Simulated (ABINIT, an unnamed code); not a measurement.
# Quasiparticle gap of BaTe (Fm-3m) in ABINIT, part 2 of 3

Aim: the G0W0 gap of BaTe (Fm-3m) on PBE, step by step.

ABINIT 10.8.3.22 (patched build); PBE and many-body steps on it, plane waves. Known limits of the many-body steps: not at the basis limit; exchange with frozen shells missing; no spin-orbit coupling; coarse k mesh.

So far. Step 2 (Ground state): The gap is indirect, with the least direct gap 0.37 eV higher.

The database entry behind the starting cell differs from later determinations by our own check (about 0.2 % short), so it need not match the best structure at ambient conditions.

**3. Bands along the symmetry lines**

Level of this step: DFT, PBE, plane waves, norm-conserving pseudopotentials (ABINIT).

The cheap functional maps the bands first; the places of the edges decide which points the dearer methods must see.

run.abi reads:

```
acell 3*1.0 Angstrom
rprim 
  -0.000000000000 3.493000000000 3.493000000000
  3.493000000000 -0.000000000000 3.493000000000
  3.493000000000 3.493000000000 -0.000000000000
ntypat 2
znucl 56 52
natom 2
typat 1 2
xred 
  0.000000000000 0.000000000000 0.000000000000
  0.500000000000 0.500000000000 0.500000000000
pp_dirpath "pseudos"
pseudos "Ba.upf, Te.upf"
ecut 34
iscf -2
irdden 1
kptopt 0
nkpt 50
kpt 
  0.00000000 0.00000000 0.00000000
  0.06250000 0.00000000 0.06250000
  0.12500000 0.00000000 0.12500000
  0.18750000 0.00000000 0.18750000
  0.25000000 0.00000000 0.25000000
  0.31250000 0.00000000 0.31250000
  0.37500000 0.00000000 0.37500000
  0.43750000 0.00000000 0.43750000
  0.50000000 0.00000000 0.50000000
  0.51562500 0.03125000 0.51562500
  0.53125000 0.06250000 0.53125000
  0.54687500 0.09375000 0.54687500
  0.56250000 0.12500000 0.56250000
  0.57812500 0.15625000 0.57812500
  0.59375000 0.18750000 0.59375000
  0.60937500 0.21875000 0.60937500
  0.62500000 0.25000000 0.62500000
  0.37500000 0.37500000 0.75000000
  0.32812500 0.32812500 0.65625000
  0.28125000 0.28125000 0.56250000
  0.23437500 0.23437500 0.46875000
  0.18750000 0.18750000 0.37500000
  0.14062500 0.14062500 0.28125000
  0.09375000 0.09375000 0.18750000
  0.04687500 0.04687500 0.09375000
  0.00000000 0.00000000 0.00000000
  0.06250000 0.06250000 0.06250000
  0.12500000 0.12500000 0.12500000
  0.18750000 0.18750000 0.18750000
  0.25000000 0.25000000 0.25000000
  0.31250000 0.31250000 0.31250000
  0.37500000 0.37500000 0.37500000
  0.43750000 0.43750000 0.43750000
  0.50000000 0.50000000 0.50000000
  0.50000000 0.46875000 0.53125000
  0.50000000 0.43750000 0.56250000
  0.50000000 0.40625000 0.59375000
  0.50000000 0.37500000 0.62500000
  0.50000000 0.34375000 0.65625000
  0.50000000 0.31250000 0.68750000
  0.50000000 0.28125000 0.71875000
  0.50000000 0.25000000 0.75000000
  0.50000000 0.21875000 0.71875000
  0.50000000 0.18750000 0.68750000
  0.50000000 0.15625000 0.65625000
  0.50000000 0.12500000 0.62500000
  0.50000000 0.09375000 0.59375000
  0.50000000 0.06250000 0.56250000
  0.50000000 0.03125000 0.53125000
  0.50000000 0.00000000 0.50000000
istwfk *1
nband 20
nbdbuf 2
tolwfr 1e-08
nstep 40
prtwf 0
prtvol 0
indata_prefix "in"
outdata_prefix "out"
tmpdata_prefix "tmp"
```

Command:

```sh
$ abinit run.abi > log
```

Numbers of over 12 decimals in the logs are rounded to 6 here.

Output:

```text
.Version 10.8.3.22 of ABINIT. v10.8.2 released Aug 2026.

 Symmetries : space group Fm -3 m (#225); Bravais cF (face-center cubic)
[... echo of the input left out ...]
== DATASET  1 ==================================================================
-   mpi_nproc: 1, omp_nthreads: -1 (-1 if OMP is not activated)

--- !DatasetInfo
iteration_state: {dtset: 1, }
dimensions: {natom: 2, nkpt: 50, mband: 20, nsppol: 1, nspinor: 1, nspden: 1, mpw: 5577, }
cutoff_energies: {ecut:  34.0, pawecutdg:  -1.0, }
electrons: {nelect:   2.60000000E+01, charge:   0.00000000E+00, occopt:   1.00000000E+00, tsmear:   1.00000000E-02, }

 Real(R)+Recip(G) space primitive vectors, cartesian coordinates (Bohr,Bohr^-1):
 R(1)=  0.0000000  6.6008134  6.6008134  G(1)= -0.0757482  0.0757482  0.0757482
 R(2)=  6.6008134  0.0000000  6.6008134  G(2)=  0.0757482 -0.0757482  0.0757482
 R(3)=  6.6008134  6.6008134  0.0000000  G(3)=  0.0757482  0.0757482 -0.0757482
 Unit cell volume ucvol=  5.7520461E+02 bohr^3
 Angles (23,13,12)=  6.00000000E+01  6.00000000E+01  6.00000000E+01 degrees

 getcut: wavevector=  0.0000  0.0000  0.0000  ngfft=  50  50  50
         ecut(hartree)=     34.000   => boxcut(ratio)=   2.04139

--- Pseudopotential description ------------------------------------------------
- Ba Generated using ONCVPSP code by D. R. Hamann
- 56.00000  10.00000  171031                  znucl, zion, pspdat
12 -101130 2 -1 1958                          pspcod,pspxc,lmax,lloc,mmax
     nproj     2     2     2
  pspatm : epsatm=   26.75150155
         --- l  ekb(1:nproj) -->
             0    6.667868    0.674319
             1    5.008801    0.408242
             2    2.532546    0.415477
 pspatm: atomic psp has been read  and splines computed

- Te Generated using ONCVPSP code by D. R. Hamann
- 52.00000  16.00000  171031                  znucl, zion, pspdat
12 -101130 2 -1 1294                          pspcod,pspxc,lmax,lloc,mmax
     nproj     2     2     2
  pspatm : epsatm=   36.72599971
         --- l  ekb(1:nproj) -->
[...]
pspatm: atomic psp has been read  and splines computed

--------------------------------------------------------------------------------

================================================================================
 prteigrs : about to open file out_EIG
 Non-SCF case, kpt    1 (  0.00000  0.00000  0.00000), residuals and eigenvalues=
  3.96E-09  7.97E-09  1.48E-09  3.41E-09  4.86E-09  4.54E-09  1.46E-09  2.38E-09
  6.41E-09  4.34E-09  1.95E-09  2.41E-09  6.20E-09  3.30E-09  1.51E-09  3.07E-09
  5.67E-09  7.02E-09  3.94E-09  1.03E-08
 -1.1524E+00 -1.1524E+00 -1.1520E+00 -1.1520E+00 -1.1520E+00 -8.5830E-01
 -3.1210E-01 -3.1210E-01 -3.1210E-01 -2.1706E-01  1.3362E-01  1.3362E-01
  1.3362E-01  2.4209E-01  2.4232E-01  2.4232E-01  2.4232E-01  2.6525E-01
  2.6525E-01  3.8839E-01
 Non-SCF case, kpt    2 (  0.06250  0.00000  0.06250), residuals and eigenvalues=
[...]
2.7689E-01  3.9466E-01
 Non-SCF case, kpt    3 (  0.12500  0.00000  0.12500), residuals and eigenvalues=
[...]
8.11E-09  7.11E-09  7.81E-09  1.90E-07
[...]
3.1111E-01  4.1186E-01
[...]
Non-SCF case, kpt   49 (  0.50000  0.03125  0.53125), residuals and eigenvalues=
[...]
3.4671E-01  4.2039E-01
 Non-SCF case, kpt   50 (  0.50000  0.00000  0.50000), residuals and eigenvalues=
[...]
-3.1995E-01 -3.1525E-01 -3.1525E-01 -2.0948E-01  9.2700E-02  1.1990E-01
  1.1990E-01  1.9024E-01  2.9817E-01  3.0622E-01  3.4136E-01  3.4669E-01
  3.4669E-01  4.2030E-01

--- !ResultsGS
iteration_state: {dtset: 1, }
comment   : Summary of ground state results
lattice_vectors:
- [ -0.0000000,   6.6008134,   6.6008134, ]
- [  6.6008134,  -0.0000000,   6.6008134, ]
- [  6.6008134,   6.6008134,  -0.0000000, ]
lattice_lengths: [   9.33496,    9.33496,    9.33496, ]
lattice_angles: [ 60.000,  60.000,  60.000, ] # degrees, (23, 13, 12)
lattice_volume:   5.7520461E+02
convergence: {deltae:  0.000E+00, res2:  0.000E+00, residm:  9.937E-09, diffor:  0.000E+00, }
etotal    :  -1.33080750E+02
entropy   :   0.00000000E+00
fermie    :   1.33616166E-01
cartesian_stress_tensor: null
pressure_GPa: null
xred      :
- [  0.0000E+00,   0.0000E+00,   0.0000E+00, Ba]
- [  5.0000E-01,   5.0000E-01,   5.0000E-01, Te]
cartesian_forces: null
force_length_stats: {min: null, max: null, mean: null, }

 Integrated electronic density in atomic spheres:
 ------------------------------------------------
 Atom  Sphere_radius  Integrated_density
[...]
================================================================================

 ----iterations are completed or convergence reached----

 Mean square residual over all n,k,spin=   43.616E-10; max=  99.367E-10
 reduced coordinates (array xred) for    2 atoms
       0.000000000000      0.000000000000      0.000000000000
       0.500000000000      0.500000000000      0.500000000000

 cartesian coordinates (angstrom) at end:
[...]
length scales=  1.889726125908  1.889726125908  1.889726125908 bohr
              =  1.000000000000  1.000000000000  1.000000000000 angstroms
 prteigrs : about to open file out_EIG
 Eigenvalues (hartree) for nkpt=  50  k points:
 kpt#   1, nband= 20, wtk=  1.00000, kpt=  0.0000  0.0000  0.0000 (reduced coord)
[...]
kpt#   2, nband= 20, wtk=  1.00000, kpt=  0.0625  0.0000  0.0625 (reduced coord)
[...]
kpt#   3, nband= 20, wtk=  1.00000, kpt=  0.1250  0.0000  0.1250 (reduced coord)
[...]
kpt#  49, nband= 20, wtk=  1.00000, kpt=  0.5000  0.0313  0.5313 (reduced coord)
[...]
0.34087    0.34484    0.34671    0.42039
 kpt#  50, nband= 20, wtk=  1.00000, kpt=  0.5000  0.0000  0.5000 (reduced coord)
  -1.15238   -1.15236   -1.15201   -1.15200   -1.15200   -0.85761   -0.31995   -0.31525
  -0.31525   -0.20948    0.09270    0.11990    0.11990    0.19024    0.29817    0.30622
   0.34136    0.34669    0.34669    0.42030

== END DATASET(S) ==============================================================
================================================================================

 -outvars: echo values of variables after computation  --------
            nband          20
             nkpt          50
          spgroup         225
 [... the other variables as echoed above ...]

 Calculation completed.
```

Numbers from this step:

```
gap                        : 1.541 eV
k of the valence top       : 0, 0, 0
k of the conduction bottom : 0.5, 0, 0.5
least direct gap           : 1.914 eV
```

The gap is 1.541 eV, as in the run before at this level.

Electronic bands along the path, in eV, zero at the top of the highest filled band:

| point | band 10 | band 11 | band 12 | band 13 | band 14 | band 15 | band 16 | band 17 |
| --- | --- | --- | --- | --- | --- | --- | --- | --- |
| Γ | -9.54 | 0.00 | 0.00 | 0.00 | 2.95 | 2.96 | 2.96 | 2.96 |
| X | -9.34 | -1.11 | -0.37 | -0.37 | 1.54 | 4.48 | 4.70 | 5.65 |
| U | -9.14 | -1.26 | -1.04 | -0.76 | 2.59 | 5.04 | 5.22 | 5.24 |
| jump to K | -9.14 | -1.26 | -1.04 | -0.76 | 2.59 | 5.04 | 5.22 | 5.24 |
| Γ | -9.54 | 0.00 | 0.00 | 0.00 | 2.95 | 2.96 | 2.96 | 2.96 |
| L | -8.80 | -2.23 | -1.12 | -1.12 | 4.20 | 4.81 | 4.95 | 4.95 |
| W | -9.13 | -1.27 | -0.93 | -0.93 | 3.54 | 3.54 | 4.87 | 5.19 |
| X | -9.34 | -1.11 | -0.37 | -0.37 | 1.54 | 4.48 | 4.70 | 5.65 |

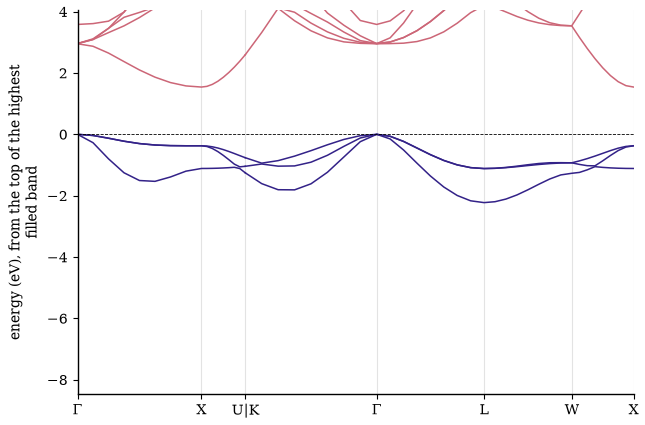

Electronic bands along the path; lines of filled and empty bands in two colours.

**4. Empty states on the mesh, 2×2×2 mesh, 58 bands**

The sums over transitions need many empty states on a uniform mesh; this step solves for them.

run.abi reads:

```
acell 3*1.0 Angstrom
rprim 
  -0.000000000000 3.493000000000 3.493000000000
  3.493000000000 -0.000000000000 3.493000000000
  3.493000000000 3.493000000000 -0.000000000000
ntypat 2
znucl 56 52
natom 2
typat 1 2
xred 
  0.000000000000 0.000000000000 0.000000000000
  0.500000000000 0.500000000000 0.500000000000
pp_dirpath "pseudos"
pseudos "Ba.upf, Te.upf"
ecut 34
ngkpt 2 2 2
nshiftk 1
shiftk 0 0 0
kptopt 1
chksymbreak 0
iscf -2
irdden 1
istwfk *1
nband 58
nbdbuf 4
tolwfr 1e-09
nstep 60
prtvol 0
indata_prefix "in"
outdata_prefix "out"
tmpdata_prefix "tmp"
```

Command:

```sh
$ abinit run.abi > log
```

Output:

```text
.Version 10.8.3.22 of ABINIT. v10.8.2 released Aug 2026.

 Symmetries : space group Fm -3 m (#225); Bravais cF (face-center cubic)
[... echo of the input left out ...]
== DATASET  1 ==================================================================
-   mpi_nproc: 1, omp_nthreads: -1 (-1 if OMP is not activated)

--- !DatasetInfo
iteration_state: {dtset: 1, }
dimensions: {natom: 2, nkpt: 3, mband: 58, nsppol: 1, nspinor: 1, nspden: 1, mpw: 5577, }
cutoff_energies: {ecut:  34.0, pawecutdg:  -1.0, }
electrons: {nelect:   2.60000000E+01, charge:   0.00000000E+00, occopt:   1.00000000E+00, tsmear:   1.00000000E-02, }

 Real(R)+Recip(G) space primitive vectors, cartesian coordinates (Bohr,Bohr^-1):
 R(1)=  0.0000000  6.6008134  6.6008134  G(1)= -0.0757482  0.0757482  0.0757482
 R(2)=  6.6008134  0.0000000  6.6008134  G(2)=  0.0757482 -0.0757482  0.0757482
 R(3)=  6.6008134  6.6008134  0.0000000  G(3)=  0.0757482  0.0757482 -0.0757482
 Unit cell volume ucvol=  5.7520461E+02 bohr^3
 Angles (23,13,12)=  6.00000000E+01  6.00000000E+01  6.00000000E+01 degrees

 getcut: wavevector=  0.0000  0.0000  0.0000  ngfft=  50  50  50
         ecut(hartree)=     34.000   => boxcut(ratio)=   2.04139

--- Pseudopotential description ------------------------------------------------
- Ba Generated using ONCVPSP code by D. R. Hamann
- 56.00000  10.00000  171031                  znucl, zion, pspdat
12 -101130 2 -1 1958                          pspcod,pspxc,lmax,lloc,mmax
     nproj     2     2     2
  pspatm : epsatm=   26.75150155
         --- l  ekb(1:nproj) -->
             0    6.667868    0.674319
             1    5.008801    0.408242
             2    2.532546    0.415477
 pspatm: atomic psp has been read  and splines computed

- Te Generated using ONCVPSP code by D. R. Hamann
- 52.00000  16.00000  171031                  znucl, zion, pspdat
12 -101130 2 -1 1294                          pspcod,pspxc,lmax,lloc,mmax
     nproj     2     2     2
  pspatm : epsatm=   36.72599971
         --- l  ekb(1:nproj) -->
[...]
pspatm: atomic psp has been read  and splines computed

--------------------------------------------------------------------------------

================================================================================
 prteigrs : about to open file out_EIG
 Non-SCF case, kpt    1 (  0.00000  0.00000  0.00000), residuals and eigenvalues=
  5.63E-10  7.04E-10  1.39E-10  2.29E-10  6.37E-10  4.79E-10  1.96E-10  2.63E-10
  7.86E-10  3.26E-10  1.88E-10  3.96E-10  8.08E-10  3.02E-10  1.48E-10  3.26E-10
  9.26E-10  4.75E-10  9.94E-10  6.39E-10  2.53E-10  3.57E-10  8.33E-10  3.11E-10
[...]
1.17E-09  8.99E-09
 -1.1524E+00 -1.1524E+00 -1.1520E+00 -1.1520E+00 -1.1520E+00 -8.5830E-01
 -3.1210E-01 -3.1210E-01 -3.1210E-01 -2.1706E-01  1.3362E-01  1.3362E-01
  1.3362E-01  2.4209E-01  2.4232E-01  2.4232E-01  2.4232E-01  2.6525E-01
[...]
1.0002E+00  1.0002E+00  1.0206E+00  1.0206E+00  1.0206E+00  1.1084E+00
  1.1399E+00  1.1462E+00  1.1462E+00  1.1462E+00  1.2169E+00  1.2169E+00
  1.2169E+00  1.2212E+00  1.2212E+00  1.2212E+00
 prteigrs : prtvol=0 or 1, do not print more k-points.

--- !ResultsGS
iteration_state: {dtset: 1, }
comment   : Summary of ground state results
lattice_vectors:
- [ -0.0000000,   6.6008134,   6.6008134, ]
- [  6.6008134,  -0.0000000,   6.6008134, ]
- [  6.6008134,   6.6008134,  -0.0000000, ]
lattice_lengths: [   9.33496,    9.33496,    9.33496, ]
lattice_angles: [ 60.000,  60.000,  60.000, ] # degrees, (23, 13, 12)
lattice_volume:   5.7520461E+02
convergence: {deltae:  0.000E+00, res2:  0.000E+00, residm:  9.995E-10, diffor:  0.000E+00, }
etotal    :  -1.33080750E+02
entropy   :   0.00000000E+00
fermie    :   1.33616166E-01
cartesian_stress_tensor: null
pressure_GPa: null
xred      :
- [  0.0000E+00,   0.0000E+00,   0.0000E+00, Ba]
- [  5.0000E-01,   5.0000E-01,   5.0000E-01, Te]
cartesian_forces: null
force_length_stats: {min: null, max: null, mean: null, }

 Integrated electronic density in atomic spheres:
 ------------------------------------------------
 Atom  Sphere_radius  Integrated_density
[...]
================================================================================

 ----iterations are completed or convergence reached----

 Mean square residual over all n,k,spin=   49.676E-11; max=  99.952E-11
 reduced coordinates (array xred) for    2 atoms
       0.000000000000      0.000000000000      0.000000000000
       0.500000000000      0.500000000000      0.500000000000

 cartesian coordinates (angstrom) at end:
    1      0.000000     0.000000     0.000000
    2      3.493000     3.493000     3.493000
 length scales=  1.889726125908  1.889726125908  1.889726125908 bohr
              =  1.000000000000  1.000000000000  1.000000000000 angstroms
 prteigrs : about to open file out_EIG
 Eigenvalues (hartree) for nkpt=   3  k points:
 kpt#   1, nband= 58, wtk=  0.12500, kpt=  0.0000  0.0000  0.0000 (reduced coord)
[...]
0.99575    1.00023    1.00023    1.00023    1.02058    1.02058    1.02058    1.10845
   1.13993    1.14615    1.14615    1.14615    1.21687    1.21687    1.21687    1.22117
   1.22117    1.22117
 prteigrs : prtvol=0 or 1, do not print more k-points.

== END DATASET(S) ==============================================================
================================================================================

 -outvars: echo values of variables after computation  --------
            nband          58
             nkpt           3
          spgroup         225
 [... the other variables as echoed above ...]

 Calculation completed.
```

Numbers from this step:

```yaml
gap: 1.541 eV
k_of_the_valence_top: 0, 0, 0
k_of_the_conduction_bottom: 0.5, 0.5, 0
least_direct_gap: 1.914 eV
k_points_computed: 3
lowest_point_of_the_top_converged_band_above_the_valence_top: 29.48 eV
```

On this mesh the gap is 1.541 eV.

**5. Screening, 2×2×2 mesh, 54 bands, screening to 98 eV**

The RPA dielectric matrix is built and inverted for each q.

This step: RPA screening on PBE, plane waves, norm-conserving pseudopotentials.

Changes to run.abi since step 4:

```diff
@@ -20,10 +20,11 @@
 chksymbreak 0
-iscf -2
-irdden 1
 istwfk *1
-nband 58
-nbdbuf 4
-tolwfr 1e-09
-nstep 60
-prtvol 0
+occopt 1
+irdwfk 1
+optdriver 3
+nband 54
+ecuteps 3.6
+inclvkb 2
+awtr 1
+symchi 1
 indata_prefix "in"
```

Command:

```sh
$ abinit run.abi > log
```

Output:

```text
.Version 10.8.3.22 of ABINIT. v10.8.2 released Aug 2026.

 Symmetries : space group Fm -3 m (#225); Bravais cF (face-center cubic)
[... echo of the input left out ...]
== DATASET  1 ==================================================================
-   mpi_nproc: 1, omp_nthreads: -1 (-1 if OMP is not activated)

--- !DatasetInfo
iteration_state: {dtset: 1, }
dimensions: {natom: 2, nkpt: 3, mband: 54, nsppol: 1, nspinor: 1, nspden: 1, mpw: 5577, }
cutoff_energies: {ecut:  34.0, pawecutdg:  -1.0, }
electrons: {nelect:   2.60000000E+01, charge:   0.00000000E+00, occopt:   1.00000000E+00, tsmear:   1.00000000E-02, }

 SCREENING: Calculation of the susceptibility and dielectric matrices

 Based on a program developped by R.W. Godby, V. Olevano, G. Onida, and L. Reining.
 Incorporated in ABINIT by V. Olevano, G.-M. Rignanese, and M. Torrent.
.Using double precision arithmetic ; gwpc =  8

[... cell and pseudopotentials left out ...]
--------------------------------------------------------------------------------

 ==== K-mesh for the wavefunctions ====
 Number of points in the irreducible wedge :     3
[... list of points left out ...]
 Together with 48 symmetry operations and time-reversal symmetry
 yields     8 points in the full Brillouin Zone.

 ==== Q-mesh for the screening function ====
 Number of points in the irreducible wedge :     3
[... list of points left out ...]
 Together with 48 symmetry operations and time-reversal symmetry
 yields     8 points in the full Brillouin Zone.

 setmesh: FFT mesh size selected  =    32x   32x   32
          total number of points  =        32768

 vcoul_init : cutoff-mode = AUXILIARY_FUNCTION
 q-points for optical limit:   1
     1)      0.000010    0.000020    0.000030

- screening: taking advantage of time-reversal symmetry
- Maximum band index for partially occupied states nbvw = 13
- Remaining bands to be divided among processors   nbcw = 41
- Number of bands treated by each node ~41

 Number of electrons calculated from density =   26.0000; Expected =   26.0000
 average of density, n =  0.045201
 r_s =    1.7415
 omega_plasma =   20.5084 [eV]

 calculating chi0 at frequencies [eV] :
  1    0.000000E+00    0.000000E+00
  2    0.000000E+00    2.050837E+01

--------------------------------------------------------------------------------
  q-point number  1        q = ( 0.000000, 0.000000, 0.000000) [r.l.u.]
--------------------------------------------------------------------------------
[... chi0 elements left out ...]
 For q-point:  0.000010 0.000020 0.000030
  dielectric constant =  11.4393
  dielectric constant without local fields =  13.8371

  Average fulfillment of the sum rule on Im[epsilon] for q-point    1 :     50.40  [%]
[... wings left out ...]
  q-point number  2        q = ( 0.500000, 0.000000, 0.000000) [r.l.u.]
--------------------------------------------------------------------------------
[... chi0 elements left out ...]
  Average fulfillment of the sum rule on Im[epsilon] for q-point    2 :     60.04  [%]

 [... 1 further q-points ...]
```

Numbers from this step:

```yaml
eps_infinity_with_local_fields_on_this_mesh_along_the_program_s_q_direction: 11.44
the_same_without_local_fields: 13.84
plasma_frequency: 20.51 eV
plane_waves_in_the_screening_matrix: 169
```

Local fields lower ε∞ by 17 %. On a Γ-centred mesh this coarse the value itself is usually too large, while a short band sum pulls it down.

(Continued in part 3 of 3.)

[Paths, hosts, dates, memory and timing lines, banners, echoed tables and standing remarks are left out of the program output.]

[Logs are printed without paths, hosts, clocks, repeated set-up lines and the standing remarks that a program may print on its own settings, such as how far it seeks lower states.]

[Runs of the session that timed out or met a known fault of the program may be left out.]

[Hosts, paths, dates, database ids (printed as entryN), source tags and the programs' standing remarks are cut or masked in the printed files.]

[G0W0 gaps are taken among the corrected bands and points alone; a level outside them can change the order at an edge.]

[Where the unnamed code stands beside ABINIT at settings called matched, ABINIT's density can come from a denser mesh and the files from another edition; pairs whose starting gaps differed by over 0.03 eV were left out, so agreement reads better than it is.]
